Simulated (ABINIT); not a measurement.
# Dielectric calculation of Li₂S (part 1 of 2)

Li₂S (3 atoms in the cell), computed with Kohn-Sham DFT of a periodic cell, PBE, PseudoDojo NC SR PBE v0.4.1 standard, no spin polarisation (ABINIT 10.8.3).

The structure derives from an entry of the Crystallography Open Database.

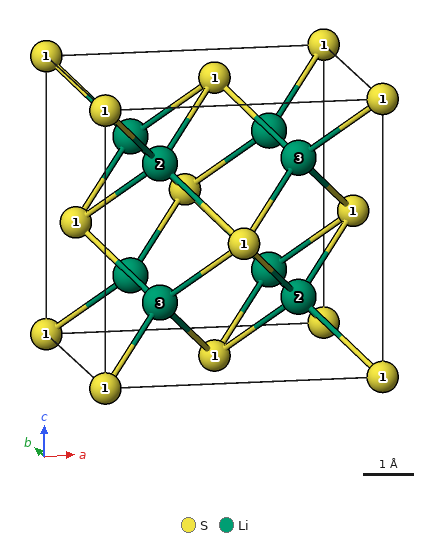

**Figure 1.** The structure (ball-and-stick view of the cell 4 times as large as that of the calculation, set on its symmetry axes, seen slightly off an axis; atoms are numbered from 1 in the order of the input). Near neighbours in the crystal (not all of them lie inside the picture): S has 8 Li at 2.46 Å; Li has 4 S at 2.46 Å.

## Input
```
# Datasets
ndtset 3

# Pseudopotentials
pp_dirpath "./"
pseudos "S.upf, Li.upf"

# Structure
acell 3*1.0
rprim
     0.0000000000     5.3753259615     5.3753259615
     5.3753259615     0.0000000000     5.3753259615
     5.3753259615     5.3753259615     0.0000000000
ntypat 2
znucl 16 3
natom 3
typat 1 2 2
xred
            0.0            0.0            0.0
            3/4            3/4            3/4
            1/4            1/4            1/4

# Plane-wave basis
ecut 30.0

# k points
ngkpt 6 6 6
nshiftk 1
shiftk 0.0 0.0 0.0

# Exchange and correlation
ixc 11

# Bands and occupations
nband 6
occopt 1

# SCF cycle
nstep 80
diemac 6.0
diemix 0.1

# Output
prteig 0
prtebands 0
prtwf 0
prtden 0
prtpot 0

# Dataset 1: ground state
kptopt1 1
tolvrs1 1.0e-15
prtwf1 1

# Dataset 2: derivatives of the wave functions by k
iscf2 -3
rfelfd2 2
rfdir2 1 1 1
getwfk2 1
kptopt2 2
nqpt2 1
qpt2 0.0 0.0 0.0
tolwfr2 1.0e-18
prtwf2 1

# Dataset 3: response at q = 0 to electric field
rfelfd3 3
rfdir3 1 1 1
getwfk3 1
getddk3 2
kptopt3 2
nqpt3 1
qpt3 0.0 0.0 0.0
tolvrs3 1.0e-5
```

## File mrgddb.in
```
merged_DDB
Li2S
2
runo_DS1_DDB
runo_DS3_DDB
```

## File anaddb.abi
```
ddb_filepath "merged_DDB"
output_file "anaddb.abo"
outdata_prefix "ana"
asr 1
chneut 1
dipdip 1
dieflag 2
enunit 0
```

Command:
```bash
abinit run.abi > log 2>&1
mrgddb < mrgddb.in > mrgddb.log 2>&1
anaddb anaddb.abi > anaddb.log 2>&1
```

## Log
```
.Version 10.8.3 of ABINIT
 DATASET    1 : space group Fm -3 m (#225); Bravais cF (face-center cubic)
================================================================================
 Values of the parameters that define the memory need for DATASET  1.
     intxc =       0    ionmov =       0      iscf =       7    lmnmax =       6
     lnmax =       6     mgfft =      40  mpssoang =       3    mqgrid =    3001
     natom =       3  nloc_mem =       1    nspden =       1   nspinor =       1
    nsppol =       1      nsym =      48    n1xccc =    2501    ntypat =       2
    occopt =       1   xclevel =       2
       mpw =        2457          nfft =       64000          nkpt =          16
================================================================================
================================================================================

 DATASET    2 : space group Fm -3 m (#225); Bravais cF (face-center cubic)
================================================================================
 Values of the parameters that define the memory need for DATASET  2 (RF).
     intxc =       0      iscf =      -3    lmnmax =       6     lnmax =       6
     mgfft =      40  mpssoang =       3    mqgrid =    3001     natom =       3
  nloc_mem =       1    nspden =       1   nspinor =       1    nsppol =       1
      nsym =      48    n1xccc =    2501    ntypat =       2    occopt =       1
   xclevel =       2
      nfft =       64000          nkpt =         112
================================================================================
================================================================================

 DATASET    3 : space group Fm -3 m (#225); Bravais cF (face-center cubic)
================================================================================
 Values of the parameters that define the memory need for DATASET  3 (RF).
     intxc =       0      iscf =       7    lmnmax =       6     lnmax =       6
     mgfft =      40  mpssoang =       3    mqgrid =    3001     natom =       3
  nloc_mem =       1    nspden =       1   nspinor =       1    nsppol =       1
      nsym =      48    n1xccc =    2501    ntypat =       2    occopt =       1
   xclevel =       2
      nfft =       64000          nkpt =         112
================================================================================
================================================================================

--------------------------------------------------------------------------------
------------- Echo of variables that govern the present computation ------------
--------------------------------------------------------------------------------
 -outvars: echo values of preprocessed input variables --------
            acell      1.0000000000E+00  1.0000000000E+00  1.0000000000E+00 Bohr
              amu      3.20660000E+01  6.94100000E+00
           diemac      6.00000000E+00
           diemix      1.00000000E-01
             ecut      3.00000000E+01 Hartree
           getddk1          0
           getddk2          0
           getddk3          2
           getwfk1          0
           getwfk2          1
           getwfk3          1
             iscf1          7
             iscf2         -3
             iscf3          7
                       outvar_i_n : Printing only first  50 k-points.
              ixc          11
           jdtset        1    2    3
                       outvar_i_n : Printing only first  50 k-points.
           kptopt1          1
           kptopt2          2
           kptopt3          2
         kptrlatt        6    0    0      0    6    0      0    0    6
          kptrlen      4.56111533E+01
            natom           3
            nband1          6
            nband2          6
            nband3          6
           ndtset           3
            ngfft          40      40      40
             nkpt1         16
             nkpt2        112
             nkpt3        112
             nqpt1          0
             nqpt2          1
             nqpt3          1
            nstep          80
             nsym          48
           ntypat           2
        optdriver1          0
        optdriver2          1
        optdriver3          1
           prtden           0
        prtebands           0
           prteig           0
            prtwf1          1
            prtwf2          1
            prtwf3          0
           rfelfd1          0
           rfelfd2          2
           rfelfd3          3
            rprim      0.0000000000E+00  5.3753259615E+00  5.3753259615E+00
                       5.3753259615E+00  0.0000000000E+00  5.3753259615E+00
                       5.3753259615E+00  5.3753259615E+00  0.0000000000E+00
          spgroup         225
           tolvrs1     1.00000000E-15
           tolvrs2     0.00000000E+00
           tolvrs3     1.00000000E-05
           tolwfr1     0.00000000E+00
           tolwfr2     1.00000000E-18
           tolwfr3     0.00000000E+00
            typat      1  2  2
                       outvars : Printing only first  50 k-points.
           xangst      0.0000000000E+00  0.0000000000E+00  0.0000000000E+00
                       4.2667499971E+00  4.2667499971E+00  4.2667499971E+00
                       1.4222499990E+00  1.4222499990E+00  1.4222499990E+00
            xcart      0.0000000000E+00  0.0000000000E+00  0.0000000000E+00
                       8.0629889422E+00  8.0629889422E+00  8.0629889422E+00
                       2.6876629807E+00  2.6876629807E+00  2.6876629807E+00
             xred      0.0000000000E+00  0.0000000000E+00  0.0000000000E+00
                       7.5000000000E-01  7.5000000000E-01  7.5000000000E-01
                       2.5000000000E-01  2.5000000000E-01  2.5000000000E-01
            znucl       16.00000    3.00000

================================================================================

 chkinp: Checking input parameters for consistency, jdtset=   1.

 chkinp: Checking input parameters for consistency, jdtset=   2.

 chkinp: Checking input parameters for consistency, jdtset=   3.

================================================================================
== DATASET  1 ==================================================================

--- !DatasetInfo
iteration_state: {dtset: 1, }
dimensions: {natom: 3, nkpt: 16, mband: 6, nsppol: 1, nspinor: 1, nspden: 1, mpw: 2457, }
cutoff_energies: {ecut:  30.0, pawecutdg:  -1.0, }
electrons: {nelect:   1.20000000E+01, charge:   0.00000000E+00, occopt:   1.00000000E+00, tsmear:   1.00000000E-02, }
meta: {optdriver: 0, ionmov: 0, optcell: 0, iscf: 7, paral_kgb: 0, }
...

 Exchange-correlation functional for the present dataset will be:
  GGA: Perdew-Burke-Ernzerhof functional - ixc=11
  J.P.Perdew, K.Burke, M.Ernzerhof, PRL 77, 3865 (1996)

 Real(R)+Recip(G) space primitive vectors, cartesian coordinates (Bohr,Bohr^-1):
 R(1)=  0.0000000  5.3753260  5.3753260  G(1)= -0.0930176  0.0930176  0.0930176
 R(2)=  5.3753260  0.0000000  5.3753260  G(2)=  0.0930176 -0.0930176  0.0930176
 R(3)=  5.3753260  5.3753260  0.0000000  G(3)=  0.0930176  0.0930176 -0.0930176
 Unit cell volume ucvol=  3.1063073E+02 bohr^3
 Angles (23,13,12)=  6.00000000E+01  6.00000000E+01  6.00000000E+01 degrees

 getcut: wavevector=  0.0000  0.0000  0.0000  ngfft=  40  40  40
         ecut(hartree)=     30.000   => boxcut(ratio)=   2.13410

--- Pseudopotential description ------------------------------------------------
- pspini: atom type   1  psp file is ./S.upf
  16.00000   6.00000  171031                  znucl, zion, pspdat
12 -101130 2 -1 1146                          pspcod,pspxc,lmax,lloc,mmax
     nproj     2     2     2

- pspini: atom type   2  psp file is ./Li.upf
   3.00000   3.00000  171031                  znucl, zion, pspdat
12 -101130 1 -1 1944                          pspcod,pspxc,lmax,lloc,mmax
     nproj     2     2     0

   1.74064998E+02                                ecore*ucvol(ha*bohr**3)
--------------------------------------------------------------------------------

================================================================================

--- !BeginCycle
iteration_state: {dtset: 1, }
solver: {iscf: 7, nstep: 80, nline: 4, wfoptalg: 0, }
tolerances: {tolvrs: 1.00E-15, }
...

     iter   Etot(hartree)      deltaE(h)  residm     vres2
 ETOT  1  -25.557143573921    -2.556E+01 8.661E-02 7.471E+01
 ETOT  2  -25.583877242058    -2.673E-02 1.335E-06 6.371E+01
 ETOT  3  -25.592674028521    -8.797E-03 4.190E-05 5.350E+00
 ETOT  4  -25.593377903277    -7.039E-04 1.412E-06 8.744E-01
 ETOT  5  -25.593406161519    -2.826E-05 2.156E-07 1.254E-01
 ETOT  6  -25.593423348879    -1.719E-05 5.010E-08 1.054E-02
 ETOT  7  -25.593423740981    -3.921E-07 3.232E-09 4.865E-04
 ETOT  8  -25.593423724012     1.697E-08 1.191E-10 5.045E-04
 ETOT  9  -25.593423760989    -3.698E-08 2.753E-10 8.739E-06
 ETOT 10  -25.593423760911     7.774E-11 2.112E-13 9.185E-06
 ETOT 11  -25.593423761268    -3.563E-10 2.680E-12 4.234E-06
 ETOT 12  -25.593423761486    -2.179E-10 1.709E-12 2.418E-07
 ETOT 13  -25.593423761491    -5.709E-12 1.712E-14 1.698E-07
 ETOT 14  -25.593423761502    -1.092E-11 2.185E-13 1.545E-08
 ETOT 15  -25.593423761501     1.563E-12 2.220E-15 1.763E-08
 ETOT 16  -25.593423761501    -8.740E-13 5.097E-15 2.958E-10
 ETOT 17  -25.593423761502    -3.055E-13 5.739E-17 1.216E-10
 ETOT 18  -25.593423761501     6.715E-13 1.345E-17 8.808E-11
 ETOT 19  -25.593423761502    -7.283E-13 2.169E-17 3.713E-11
 ETOT 20  -25.593423761502     9.948E-14 4.667E-19 2.913E-11
 ETOT 21  -25.593423761502     1.101E-13 1.371E-17 7.931E-12
 ETOT 22  -25.593423761503    -9.983E-13 3.314E-19 6.413E-12
 ETOT 23  -25.593423761502     4.547E-13 2.215E-19 3.721E-12
 ETOT 24  -25.593423761502     5.294E-13 2.374E-18 2.598E-12
 ETOT 25  -25.593423761501     1.954E-13 1.540E-19 1.550E-12
 ETOT 26  -25.593423761502    -4.974E-13 5.467E-19 5.146E-13
 ETOT 27  -25.593423761502    -1.776E-14 2.172E-20 3.660E-13
 ETOT 28  -25.593423761502     1.883E-13 1.567E-20 2.389E-13
 ETOT 29  -25.593423761503    -7.816E-13 1.810E-20 1.594E-13
 ETOT 30  -25.593423761502     1.386E-13 2.978E-20 1.265E-13
 ETOT 31  -25.593423761502     5.151E-13 2.574E-20 3.532E-16

 At SCF step   31       vres2   =  3.53E-16 < tolvrs=  1.00E-15 =>converged.

 Cartesian components of stress tensor (hartree/bohr^3)
  sigma(1 1)=  2.45037681E-05  sigma(3 2)=  0.00000000E+00
  sigma(2 2)=  2.45037681E-05  sigma(3 1)=  0.00000000E+00
  sigma(3 3)=  2.45037681E-05  sigma(2 1)=  0.00000000E+00

--- !ResultsGS
iteration_state: {dtset: 1, }
comment   : Summary of ground state results
lattice_vectors:
- [  0.0000000,   5.3753260,   5.3753260, ]
- [  5.3753260,   0.0000000,   5.3753260, ]
- [  5.3753260,   5.3753260,   0.0000000, ]
lattice_lengths: [   7.60186,    7.60186,    7.60186, ]
lattice_angles: [ 60.000,  60.000,  60.000, ] # degrees, (23, 13, 12)
lattice_volume:   3.1063073E+02
convergence: {deltae:  5.151E-13, res2:  3.532E-16, residm:  2.574E-20, diffor: null, }
etotal    :  -2.55934238E+01
entropy   :   0.00000000E+00
fermie    :   3.84434622E-02
cartesian_stress_tensor: # hartree/bohr^3
- [  2.45037681E-05,   0.00000000E+00,   0.00000000E+00, ]
- [  0.00000000E+00,   2.45037681E-05,   0.00000000E+00, ]
- [  0.00000000E+00,   0.00000000E+00,   2.45037681E-05, ]
pressure_GPa:  -7.2093E-01
xred      :
- [  0.0000E+00,   0.0000E+00,   0.0000E+00,  S]
- [  7.5000E-01,   7.5000E-01,   7.5000E-01, Li]
- [  2.5000E-01,   2.5000E-01,   2.5000E-01, Li]
cartesian_forces: # hartree/bohr
- [ -0.00000000E+00,  -0.00000000E+00,  -0.00000000E+00, ]
- [ -0.00000000E+00,  -0.00000000E+00,  -0.00000000E+00, ]
- [ -0.00000000E+00,  -0.00000000E+00,  -0.00000000E+00, ]
force_length_stats: {min:   0.00000000E+00, max:   0.00000000E+00, mean:   0.00000000E+00, }
...

 Integrated electronic density in atomic spheres:
 ------------------------------------------------
 Atom  Sphere_radius  Integrated_density
    1        2.00000          3.92713281
    2        2.00000          2.26130021
    3        2.00000          2.26130021
================================================================================

 ----iterations are completed or convergence reached----

 Mean square residual over all n,k,spin=   10.224E-21; max=  25.741E-21
 reduced coordinates (array xred) for    3 atoms
       0.000000000000      0.000000000000      0.000000000000
       0.750000000000      0.750000000000      0.750000000000
       0.250000000000      0.250000000000      0.250000000000
 rms dE/dt=  0.0000E+00; max dE/dt=  0.0000E+00; dE/dt below (all hartree)
    1       0.000000000000      0.000000000000      0.000000000000
    2       0.000000000000      0.000000000000      0.000000000000
    3       0.000000000000      0.000000000000      0.000000000000

 cartesian coordinates (angstrom) at end:
    1      0.00000000000000     0.00000000000000     0.00000000000000
    2      4.26674999710697     4.26674999710697     4.26674999710697
    3      1.42224999903566     1.42224999903566     1.42224999903566

 cartesian forces (hartree/bohr) at end:
    1     -0.00000000000000    -0.00000000000000    -0.00000000000000
    2     -0.00000000000000    -0.00000000000000    -0.00000000000000
    3     -0.00000000000000    -0.00000000000000    -0.00000000000000
 frms,max,avg= 0.0000000E+00 0.0000000E+00   0.000E+00  0.000E+00  0.000E+00 h/b

 cartesian forces (eV/Angstrom) at end:
    1     -0.00000000000000    -0.00000000000000    -0.00000000000000
    2     -0.00000000000000    -0.00000000000000    -0.00000000000000
    3     -0.00000000000000    -0.00000000000000    -0.00000000000000
 frms,max,avg= 0.0000000E+00 0.0000000E+00   0.000E+00  0.000E+00  0.000E+00 e/A
 length scales=  1.000000000000  1.000000000000  1.000000000000 bohr
              =  0.529177210544  0.529177210544  0.529177210544 angstroms
 Fermi (or HOMO) energy (hartree) =   0.03844   Average Vxc (hartree)=  -0.31264
 Eigenvalues (hartree) for nkpt=  16  k points:
 kpt#   1, nband=  6, wtk=  0.00463, kpt=  0.0000  0.0000  0.0000 (reduced coord)
  -1.58381   -1.58218   -0.36708    0.03844    0.03844    0.03844
 prteigrs : prtvol=0 or 1, do not print more k-points.

--- !EnergyTerms
iteration_state     : {dtset: 1, }
comment             : Components of total free energy in Hartree
kinetic             :  1.43662646385395E+01
hartree             :  4.78364220375331E+00
xc                  : -6.62196099933511E+00
Ewald energy        : -1.51124385804104E+01
psp_core            :  5.60359885072571E-01
local_psp           : -1.58148796112608E+01
non_local_psp       : -7.75441129786100E+00
total_energy        : -2.55934237615019E+01
total_energy_eV     : -6.96432539331296E+02
band_energy         : -7.10638184468701E+00
...
```
